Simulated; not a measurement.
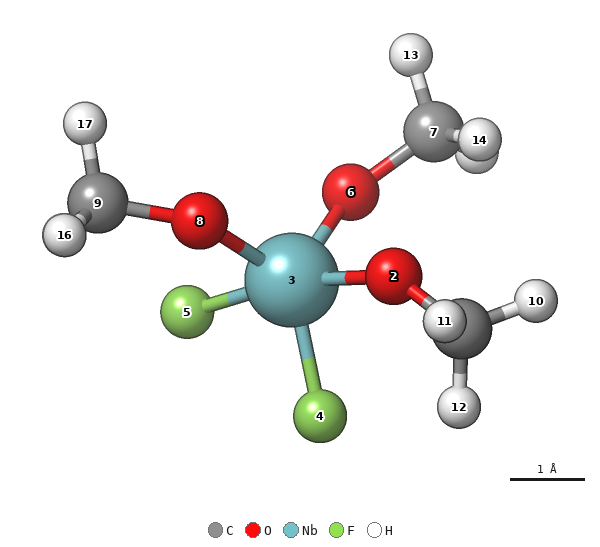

The input geometry (ball-and-stick view, seen at a tilt; atoms are numbered from 1 in the order of the input). Sticks mark near contacts. Bond lengths as drawn: C–H 1.09 to 1.10 Å, C–O 1.39 to 1.40 Å, F–Nb 1.89 to 1.90 Å and Nb–O 1.86 to 1.88 Å.

# Run report: C3H9F2NbO3, single-point calculation

The run: single-point calculation of C3H9F2NbO3. Method and program: RKS BLYP/def2-SVP.

The geometry comes from this level: PBE0-D4/def2-TZVP. Figures and captions count atoms from 1; the log counts them from 0 in places.

### Output
```
Functional definition: BLYP
  name "BLYP"
  cite "Becke, Phys. Rev. A 38, 3098 (1988) doi:10.1103/PhysRevA.38.3098"
  cite "Lee, Yang & Parr, Phys. Rev. B 37, 785 (1988) doi:10.1103/PhysRevB.37.785"
  parameter beta = 0.0042
  parameter a = 0.04918
  parameter b = 0.132
  parameter c = 0.2533
  parameter d = 0.349
  exchange = b88_x(beta = beta)
  correlation = lyp_c(a = a, b = b, c = c, d = d)
1998 factors; their error is unknown
mean field evaluation 1: about -16350.4705 eV, gradient 1.1e2 eV
mean field evaluation 2: about -16086.7667 eV, gradient 3.5e2 eV
mean field evaluation 4: about -16372.1652 eV, gradient 4.1e1 eV
mean field evaluation 8: about -16375.1076 eV, gradient 9.3e-1 eV
mean field evaluation 16: about -16375.0335 eV, gradient 1.1e-2 eV
mean field -16375.03354339 eV, -601.7713833232 hartree, gradient 2.6e-5 eV, S^2 0.000000; 0 other end points of the search recorded, 0 dependent functions left out
the calculation of the forces begins
reference -16375.03402337 eV, -601.7714009622 hartree; 41, 41 occupied and 147, 147 virtual orbitals, 1998 factors
Total energy: -16375.03402337 eV, -601.7714009622 hartree
Atom 0 at     1.608264    -1.651793    -1.525281 Å, force     0.064976     0.029967     0.019366 eV/Å
Atom 1 at     0.904034    -0.764807    -0.717020 Å, force     0.615442     0.026287     0.035233 eV/Å
Atom 2 at    -0.769769    -0.116572    -0.162216 Å, force    -0.450467    -0.066123    -0.093202 eV/Å
Atom 3 at    -1.471405    -1.264333    -1.493251 Å, force    -0.289409    -0.502868    -0.587563 eV/Å
Atom 4 at    -2.598158     0.203054     0.244354 Å, force    -0.767599     0.136477     0.176990 eV/Å
Atom 5 at    -0.403141     1.665298    -0.552357 Å, force    -0.211762     0.596109    -0.032339 eV/Å
Atom 6 at     0.656881     2.468469    -0.995438 Å, force    -0.060935     0.056890     0.013984 eV/Å
Atom 7 at    -0.498808    -0.549229     1.636104 Å, force     0.423390    -0.199395     0.447986 eV/Å
Atom 8 at    -1.268508    -0.583131     2.810644 Å, force     0.073786    -0.032241     0.054636 eV/Å
Atom 9 at     2.324466    -1.107700    -2.148439 Å, force     0.415125     0.222225    -0.366336 eV/Å
Atom 10 at     2.157742    -2.366637    -0.905327 Å, force     0.333358    -0.426613     0.272937 eV/Å
Atom 11 at     0.913462    -2.197373    -2.172938 Å, force    -0.336019    -0.322537    -0.368236 eV/Å
Atom 12 at     0.897956     3.208908    -0.228466 Å, force     0.185675     0.444900     0.372017 eV/Å
Atom 13 at     1.543244     1.858863    -1.197977 Å, force     0.502850    -0.266745    -0.128837 eV/Å
Atom 14 at     0.360180     2.988991    -1.909362 Å, force    -0.093359     0.331944    -0.502734 eV/Å
Atom 15 at    -1.225395    -1.586212     3.242625 Å, force    -0.017911    -0.524083     0.306261 eV/Å
Atom 16 at    -0.859345     0.129950     3.531180 Å, force     0.174796     0.364679     0.451137 eV/Å
Atom 17 at    -2.309303    -0.324444     2.595164 Å, force    -0.561938     0.131127    -0.071299 eV/Å
Dipole moment:     0.703326     0.130561     0.117629 e Å
```

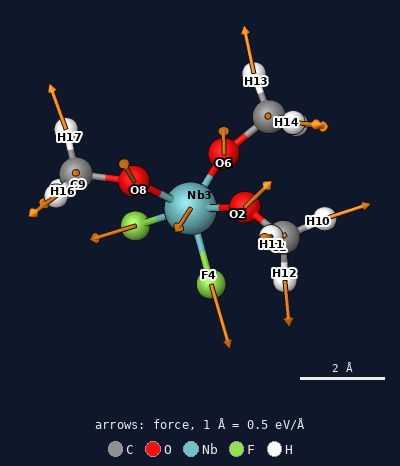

Forces on the atoms as orange arrows (ball-and-stick view, seen at a tilt; atoms are numbered from 1 in the order of the input). The largest act on F4 (0.83 eV/Å); F5 (0.80 eV/Å); O8 (0.65 eV/Å); O6 (0.63 eV/Å), among others. The geometry is not a stationary point of this energy.

This output came from the following input.

### Input file
```yaml
crystal:
  periodic: [false, false, false]
  atoms:
    - {symbol: C, position_ang: [1.608264, -1.651793, -1.525281]}
    - {symbol: O, position_ang: [0.904034, -0.764807, -0.717020]}
    - {symbol: Nb, position_ang: [-0.769769, -0.116572, -0.162216]}
    - {symbol: F, position_ang: [-1.471405, -1.264333, -1.493251]}
    - {symbol: F, position_ang: [-2.598158, 0.203054, 0.244354]}
    - {symbol: O, position_ang: [-0.403141, 1.665298, -0.552357]}
    - {symbol: C, position_ang: [0.656881, 2.468469, -0.995438]}
    - {symbol: O, position_ang: [-0.498808, -0.549229, 1.636104]}
    - {symbol: C, position_ang: [-1.268508, -0.583131, 2.810644]}
    - {symbol: H, position_ang: [2.324466, -1.107700, -2.148439]}
    - {symbol: H, position_ang: [2.157742, -2.366637, -0.905327]}
    - {symbol: H, position_ang: [0.913462, -2.197373, -2.172938]}
    - {symbol: H, position_ang: [0.897956, 3.208908, -0.228466]}
    - {symbol: H, position_ang: [1.543244, 1.858863, -1.197977]}
    - {symbol: H, position_ang: [0.360180, 2.988991, -1.909362]}
    - {symbol: H, position_ang: [-1.225395, -1.586212, 3.242625]}
    - {symbol: H, position_ang: [-0.859345, 0.129950, 3.531180]}
    - {symbol: H, position_ang: [-2.309303, -0.324444, 2.595164]}
basis:
  gaussian: {orbitals: def2-SVP}
hamiltonian: {xc: {name: BLYP}}
output: {forces: true}
```

Launched with:
```bash
dft run in.yaml --threads 4 --pin off --events-out ev --progress --plain --max-ram 46080MiB --backend cpu
```

### Results in brief

| quantity | value |
| --- | --- |
| outcome | converged |
| total energy | −16375.0340 eV |
| SCF solution under orbital rotations | stable |
| largest force (length of the vector) | 0.826 eV/Å |
| dipole moment | 3.48 D |
| hardware | 4 CPU threads, shared host |
| wall time | 2.7 s (CPU time 9.6 s) |
| peak memory | 0.33 GiB |

Hardware: 4 threads of AMD EPYC 7R13. The machine was shared, and the program was a development build.
